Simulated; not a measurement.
# The cluster Si4: one molecule under many settings, part 2 of 2

Gaussian basis; the settings change from run to run. Earlier steps stand in the parts before.

### 9 B97M-V/STO-3G

Options: density fitting with def2-universal-jkfit, a grid of angular degree 23, the search for lower states set to full.

Input file in.yaml:

```yaml
crystal:
  periodic: [false, false, false]
  atoms:
    - {symbol: Si, position_ang: [0.908290, 1.760813, -0.037061]}
    - {symbol: Si, position_ang: [-0.907349, 0.480832, 0.608121]}
    - {symbol: Si, position_ang: [-0.913707, -1.758202, 0.026852]}
    - {symbol: Si, position_ang: [0.912765, -0.483443, -0.597913]}
basis:
  gaussian: {orbitals: STO-3G, fitting: {mean_field: def2-universal-jkfit}, final_grid: {core_spheres: 8, valence_spheres: 7, degree: 23}}
hamiltonian: {xc: {name: B97M-V}}
scf: {lower_state_search: full}
```

Started as:

```
dft run in.yaml --threads 2 --pin off --events-out ev --progress --plain --max-ram 4352MiB
```

Output:

```text
Functional definition: B97M-V
  name "B97M-V"
  cite "Mardirossian & Head-Gordon, J. Chem. Phys. 142, 074111 (2015) doi:10.1063/1.4907719"
  cite "Becke, J. Chem. Phys. 107, 8554 (1997) doi:10.1063/1.475007"
  cite "Vydrov & Van Voorhis, J. Chem. Phys. 133, 244103 (2010) doi:10.1063/1.3521275"
  # Of w^i u^j: cxij and so on, Table III.
  parameter cx00 = 1.000
  parameter cx01 = 1.308
  parameter cx02 = 1.901
  parameter cx10 = 0.416
  parameter cx11 = 3.070
  parameter css00 = 1.000
  parameter css02 = -1.855
  parameter css10 = -5.668
  parameter css32 = -20.497
  parameter css42 = -20.364
  parameter cos00 = 1.000
  parameter cos01 = 1.573
  parameter cos03 = -6.298
  parameter cos10 = 2.535
  parameter cos32 = -6.427
  parameter b = 6.0
  parameter c = 0.01
  gx(w, u) = cx00 + cx01*u + cx02*u^2 + (cx10 + cx11*u)*w
  gss(w, u) = css00 + css02*u^2 + css10*w + (css32*w^3 + css42*w^4)*u^2
  gos(w, u) = cos00 + cos01*u + cos03*u^3 + cos10*w + cos32*w^3*u^2
  exchange = spin_sum(e_x_unif_s*gx(b97_w, b97_u_x))
  correlation = spin_sum(e_c_pw_mod_same_spin*gss(b97_w, b97_u_same))
      + integral(e_c_pw_mod_opposite_spin*gos(b97_w_opposite, b97_u_opposite)) + vv10(b, c)
512 factors; integrals over basis functions are off by at most 7.5e-3 eV
mean field evaluation 1: about -31137.2813 eV, gradient 6.9e0 eV
mean field evaluation 2: about -31137.2824 eV, gradient 6.9e0 eV
mean field evaluation 4: about -31137.4800 eV, gradient 2.7e0 eV
mean field evaluation 8: about -31137.5146 eV, gradient 1.7e-2 eV
mean field -31137.51464429 eV, -1144.2825574123 hartree, gradient 1.8e-6 eV, S^2 0.000000; 0 other end points of the search recorded, 0 dependent functions left out
reference -31137.51466310 eV, -1144.2825581036 hartree; 28, 28 occupied and 8, 8 virtual orbitals, 512 factors
Total energy: -31137.51466310 eV, -1144.2825581036 hartree
```

It took 1.5 s on 2 threads of Arm Neoverse V1, shared host.

### 10 r2SCAN/def2-TZVP

Options: coordinates scaled by 1.25, relativity set to scalar, the search for lower states set to off.

Input file in.yaml:

```yaml
crystal:
  periodic: [false, false, false]
  atoms:
    - {symbol: Si, position_ang: [1.135363, 2.201017, -0.046326]}
    - {symbol: Si, position_ang: [-1.134186, 0.601040, 0.760151]}
    - {symbol: Si, position_ang: [-1.142133, -2.197753, 0.033565]}
    - {symbol: Si, position_ang: [1.140956, -0.604304, -0.747391]}
basis:
  gaussian: {orbitals: def2-TZVP}
hamiltonian: {xc: {name: r2SCAN}, pseudopotentials: {relativity: scalar}}
scf: {lower_state_search: off}
output: {forces: true}
```

The command is unchanged.

Output:

```text
Functional definition: r2SCAN
  name "r2SCAN"
  cite "Furness, Kaplan, Ning, Perdew & Sun, J. Phys. Chem. Lett. 11, 8208 (2020) doi:10.1021/acs.jpclett.0c02405"
  cite "Furness, Kaplan, Ning, Perdew & Sun, J. Phys. Chem. Lett. 11, 9248 (2020) doi:10.1021/acs.jpclett.0c03077"
  parent r2scan
  parameter k0 = 0.174
  parameter k1 = 0.065
  parameter a1 = 4.9479
  exchange = r2scan_x(k0 = k0, k1 = k1, a1 = a1)
  correlation = r2scan_c
these checks for a lower state are left out or cut short: stability, starts, cluster_reference, orbital_swaps, neighbouring_geometries, increment
1008 factors; their error is unknown
mean field evaluation 1: about -31560.0496 eV, gradient 1.6e1 eV
mean field evaluation 2: about -31537.8268 eV, gradient 6.0e1 eV
mean field evaluation 4: about -31561.3449 eV, gradient 1.4e0 eV
mean field evaluation 8: about -31561.3474 eV, gradient 1.5e-1 eV
mean field evaluation 16: about -31561.3263 eV, gradient 9.2e-5 eV
mean field -31561.32628695 eV, -1159.8573480102 hartree, gradient 1.6e-6 eV, S^2 0.000000; 0 other end points of the search recorded, 0 dependent functions left out
the calculation of the forces begins
reference -31561.32629668 eV, -1159.8573483676 hartree; 28, 28 occupied and 120, 120 virtual orbitals, 1008 factors
Total energy: -31561.32629668 eV, -1159.8573483676 hartree
Relativity: scalar
Atom 0 at     1.135363     2.201017    -0.046326 Å, force    -1.540887    -3.002500     0.075164 eV/Å
Atom 1 at    -1.134186     0.601040     0.760151 Å, force     2.256696    -1.196091    -1.523301 eV/Å
Atom 2 at    -1.142133    -2.197753     0.033565 Å, force     1.562767     2.991933    -0.033704 eV/Å
Atom 3 at     1.140956    -0.604304    -0.747391 Å, force    -2.278575     1.206658     1.481841 eV/Å
Dipole moment:    -0.000119     0.000047    -0.000225 e Å
Checks for a lower state left out: stability, starts, cluster_reference, orbital_swaps, neighbouring_geometries, increment
```

Wall time 3.4 s (2 threads of Arm Neoverse V1, shared host).

Largest force 3.376 eV/Å, dipole 0.00 D.

### 11 revPBE0/x2c-TZVPPall

This run has coordinates scaled by 0.92, the search for lower states set to off.

Input file in.yaml:

```yaml
crystal:
  periodic: [false, false, false]
  atoms:
    - {symbol: Si, position_ang: [0.835627, 1.619948, -0.034096]}
    - {symbol: Si, position_ang: [-0.834761, 0.442366, 0.559471]}
    - {symbol: Si, position_ang: [-0.840610, -1.617546, 0.024704]}
    - {symbol: Si, position_ang: [0.839744, -0.444768, -0.550080]}
basis:
  gaussian: {orbitals: x2c-TZVPPall}
hamiltonian: {xc: {name: revPBE0}}
scf: {lower_state_search: off}
output: {forces: true}
```

Launched as before.

Output:

```text
Functional definition: revPBE0
  name "revPBE0"
  cite "Zhang & Yang, Phys. Rev. Lett. 80, 890 (1998) doi:10.1103/PhysRevLett.80.890"
  cite "Adamo & Barone, J. Chem. Phys. 110, 6158 (1999) doi:10.1063/1.478522"
  cite "Perdew, Burke & Ernzerhof, Phys. Rev. Lett. 77, 3865 (1996) doi:10.1103/PhysRevLett.77.3865"
  parameter a = 0.25
  parameter kappa = 1.245
  parameter beta = 0.06672455060314922
  exchange = (1 - a)*pbe_x(kappa = kappa, mu = beta*pi^2/3) + a*exact_x
  correlation = pbe_c(beta = beta)
these checks for a lower state are left out or cut short: stability, starts, cluster_reference, orbital_swaps, neighbouring_geometries, increment
1208 factors; their error is unknown
mean field evaluation 1: about -31564.9557 eV, gradient 3.2e1 eV
mean field evaluation 2: about -31563.6438 eV, gradient 3.9e1 eV
mean field evaluation 4: about -31567.9038 eV, gradient 1.1e0 eV
mean field evaluation 8: about -31567.9551 eV, gradient 1.2e-2 eV
mean field evaluation 16: about -31567.9551 eV, gradient 6.4e-6 eV
mean field -31567.95513611 eV, -1160.1009537235 hartree, gradient 6.4e-6 eV, S^2 0.000000; 0 other end points of the search recorded, 0 dependent functions left out
the calculation of the forces begins
reference -31567.95516388 eV, -1160.1009547441 hartree; 28, 28 occupied and 140, 140 virtual orbitals, 1208 factors
Total energy: -31567.95516388 eV, -1160.1009547441 hartree
Relativity: scalar
Atom 0 at     0.835627     1.619948    -0.034096 Å, force     2.041049     3.971893    -0.095649 eV/Å
Atom 1 at    -0.834761     0.442366     0.559471 Å, force    -3.166470     1.678035     2.129920 eV/Å
Atom 2 at    -0.840610    -1.617546     0.024704 Å, force    -2.065500    -3.959705     0.048359 eV/Å
Atom 3 at     0.839744    -0.444768    -0.550080 Å, force     3.190921    -1.690223    -2.082630 eV/Å
Dipole moment:     0.002974    -0.001447     0.005669 e Å
Checks for a lower state left out: stability, starts, cluster_reference, orbital_swaps, neighbouring_geometries, increment
```

Run time: 3.4 s. Hardware: 2 threads of Arm Neoverse V1, shared host.

Largest force 4.467 eV/Å, dipole 0.03 D.

### 12 HSE06/x2c-TZVPPall

This run has multiplicity 3, density fitting with def2-universal-jkfit.

Input file in.yaml:

```yaml
crystal:
  periodic: [false, false, false]
  atoms:
    - {symbol: Si, position_ang: [0.908290, 1.760813, -0.037061]}
    - {symbol: Si, position_ang: [-0.907349, 0.480832, 0.608121]}
    - {symbol: Si, position_ang: [-0.913707, -1.758202, 0.026852]}
    - {symbol: Si, position_ang: [0.912765, -0.483443, -0.597913]}
basis:
  gaussian: {orbitals: x2c-TZVPPall, fitting: {mean_field: def2-universal-jkfit}}
magnetization: {spin_polarized: true, initial_magnetization: 2}
hamiltonian: {xc: {name: HSE06}}
scf: {omitted_lower_state_checks: [starts]}
output: {forces: true}
```

Same command.

Output:

```text
Functional definition: HSE06
  name "HSE06"
  cite "Heyd, Scuseria & Ernzerhof, J. Chem. Phys. 118, 8207 (2003) doi:10.1063/1.1564060"
  cite "Krukau, Vydrov, Izmaylov & Scuseria, J. Chem. Phys. 125, 224106 (2006) doi:10.1063/1.2404663"
  cite "Heyd & Scuseria, J. Chem. Phys. 120, 7274 (2004) doi:10.1063/1.1668634"
  cite "Ernzerhof & Perdew, J. Chem. Phys. 109, 3313 (1998) doi:10.1063/1.476928"
  cite "Perdew, Burke & Ernzerhof, Phys. Rev. Lett. 77, 3865 (1996) doi:10.1103/PhysRevLett.77.3865"
  parent pbe
  parameter a = 0.25
  parameter omega = 0.11/bohr
  # The whole range is PBE's own exchange, as in plane waves. The composition of these papers is wPBEh.
  exchange = pbe_x - a*pbe_x_sr(omega) + a*exact_x_sr(omega)
  correlation = pbe_c
these checks for a lower state are left out or cut short: starts
512 factors; integrals over basis functions are off by at most 9.7e-1 eV
512 factors; integrals over basis functions are off by at most 1.8e-7 eV
mean field evaluation 1: about -31557.3663 eV, gradient 2.1e1 eV
mean field evaluation 2: about -31552.6875 eV, gradient 3.4e1 eV
mean field evaluation 4: about -31560.2697 eV, gradient 1.4e0 eV
mean field evaluation 8: about -31560.2826 eV, gradient 1.2e-1 eV
mean field evaluation 16: about -31560.2827 eV, gradient 1.8e-5 eV
mean field -31560.28268973 eV, -1159.8189965198 hartree, gradient 1.8e-5 eV, S^2 2.043485; 0 other end points of the search recorded, 0 dependent functions left out
the calculation of the forces begins
reference -31560.28272105 eV, -1159.8189976706 hartree; 29, 27 occupied and 139, 141 virtual orbitals, 512 factors
Total energy: -31560.28272105 eV, -1159.8189976706 hartree
Relativity: scalar
Atom 0 at     0.908290     1.760813    -0.037061 Å, force    -0.481641    -0.953503     0.035364 eV/Å
Atom 1 at    -0.907349     0.480832     0.608121 Å, force    -0.576723     0.305073     0.357627 eV/Å
Atom 2 at    -0.913707    -1.758202     0.026852 Å, force     0.500984     0.944268     0.000876 eV/Å
Atom 3 at     0.912765    -0.483443    -0.597913 Å, force     0.557380    -0.295838    -0.393867 eV/Å
Dipole moment:    -0.000853     0.000412    -0.001597 e Å
Checks for a lower state left out: starts
```

Run time: 7 s. Hardware: 2 threads of Arm Neoverse V1, shared host.

Largest force 1.069 eV/Å, dipole 0.01 D, ⟨S²⟩ 2.043.

### 13 revPBE/def2-TZVPP

This run has density fitting with cc-pVTZ-jkfit.

Input file in.yaml:

```yaml
crystal:
  periodic: [false, false, false]
  atoms:
    - {symbol: Si, position_ang: [0.908290, 1.760813, -0.037061]}
    - {symbol: Si, position_ang: [-0.907349, 0.480832, 0.608121]}
    - {symbol: Si, position_ang: [-0.913707, -1.758202, 0.026852]}
    - {symbol: Si, position_ang: [0.912765, -0.483443, -0.597913]}
basis:
  gaussian: {orbitals: def2-TZVPP, fitting: {mean_field: cc-pVTZ-jkfit}}
hamiltonian: {xc: {name: revPBE}}
```

The command is unchanged.

Output:

```text
Functional definition: revPBE
  name "revPBE"
  cite "Zhang & Yang, Phys. Rev. Lett. 80, 890 (1998) doi:10.1103/PhysRevLett.80.890"
  cite "Perdew, Burke & Ernzerhof, Phys. Rev. Lett. 77, 3865 (1996) doi:10.1103/PhysRevLett.77.3865"
  parameter kappa = 1.245
  parameter beta = 0.06672455060314922
  exchange = pbe_x(kappa = kappa, mu = beta*pi^2/3)
  correlation = pbe_c(beta = beta)
484 factors; integrals over basis functions are off by at most 1.0e0 eV
mean field evaluation 1: about -31499.0361 eV, gradient 3.2e1 eV
mean field evaluation 2: about -31491.9886 eV, gradient 5.5e1 eV
mean field evaluation 4: about -31502.5582 eV, gradient 3.4e0 eV
mean field evaluation 8: about -31502.5951 eV, gradient 1.8e-1 eV
mean field evaluation 16: about -31502.5953 eV, gradient 1.1e-4 eV
mean field -31502.59526847 eV, -1157.6990228904 hartree, gradient 5.2e-6 eV, S^2 0.000000; 1 other end points of the search recorded, 0 dependent functions left out
reference -31502.59530873 eV, -1157.6990243698 hartree; 28, 28 occupied and 140, 140 virtual orbitals, 484 factors
Total energy: -31502.59530873 eV, -1157.6990243698 hartree
```

Run time: 2.2 s. Hardware: 2 threads of Arm Neoverse V1, shared host.

### 14 All runs side by side

| level | charge | multiplicity | geometry | functions | energy (eV) | time |
| --- | --- | --- | --- | --- | --- | --- |
| rPW86-PBE/6-31++G** | 0 | 1 | scaled | 92 | -31537.338 | 4 s |
| r2SCAN50/cc-pVTZ-DK | 0 | 3 | shaken | 136 | -31570.097 | 33 s |
| RPBE/def2-mTZVPP | 1 | 2 | relaxed | 108 | -31498.555 | 2 s |
| HF/ANO-RCC-VTZP | 0 | 1 | shaken | 136 | -31512.917 | 1.2 s |
| PBE/STO-3G | 0 | 1 | relaxed | 36 | -31123.858 | 0.45 s |
| wPBEh/def2-SVP | 0 | 1 | relaxed | 72 | -31486.437 | 1.1 s |
| RPBE/pcseg-2 | -1 | 2 | relaxed | 136 | -31511.397 | 6.5 s |
| B97M-V/STO-3G | 0 | 1 | relaxed | 36 | -31137.515 | 1.5 s |
| r2SCAN/def2-TZVP | 0 | 1 | scaled | 148 | -31561.326 | 3.4 s |
| revPBE0/x2c-TZVPPall | 0 | 1 | scaled | 168 | -31567.955 | 3.4 s |
| HSE06/x2c-TZVPPall | 0 | 3 | relaxed | 168 | -31560.283 | 7 s |
| revPBE/def2-TZVPP | 0 | 1 | relaxed | 168 | -31502.595 | 2.2 s |

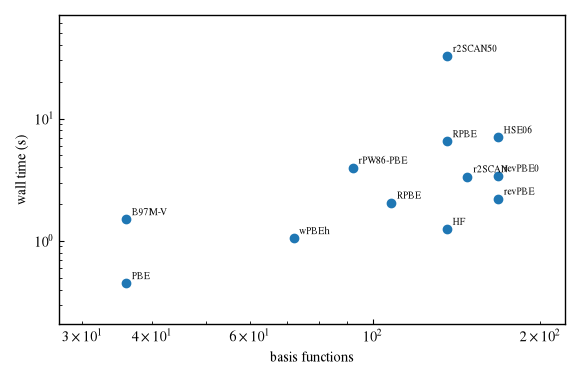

Wall time against the number of basis functions (shared host).

### 15 Outcome

What follows sums up all 2 parts.

| quantity | value |
| --- | --- |
| runs | 12 |
| quickest | PBE/STO-3G, 0.45 s |
| slowest | r2SCAN50/cc-pVTZ-DK, 33 s |
| spread of total energies, same state and geometry | 378.7 eV |

**Reading.** Run time spans a factor of 72, from PBE/STO-3G to r2SCAN50/cc-pVTZ-DK. The jobs differ in tasks and options as well as level. Total energies at one charge and spin differ by 379 eV between levels, so only differences within one level mean anything.
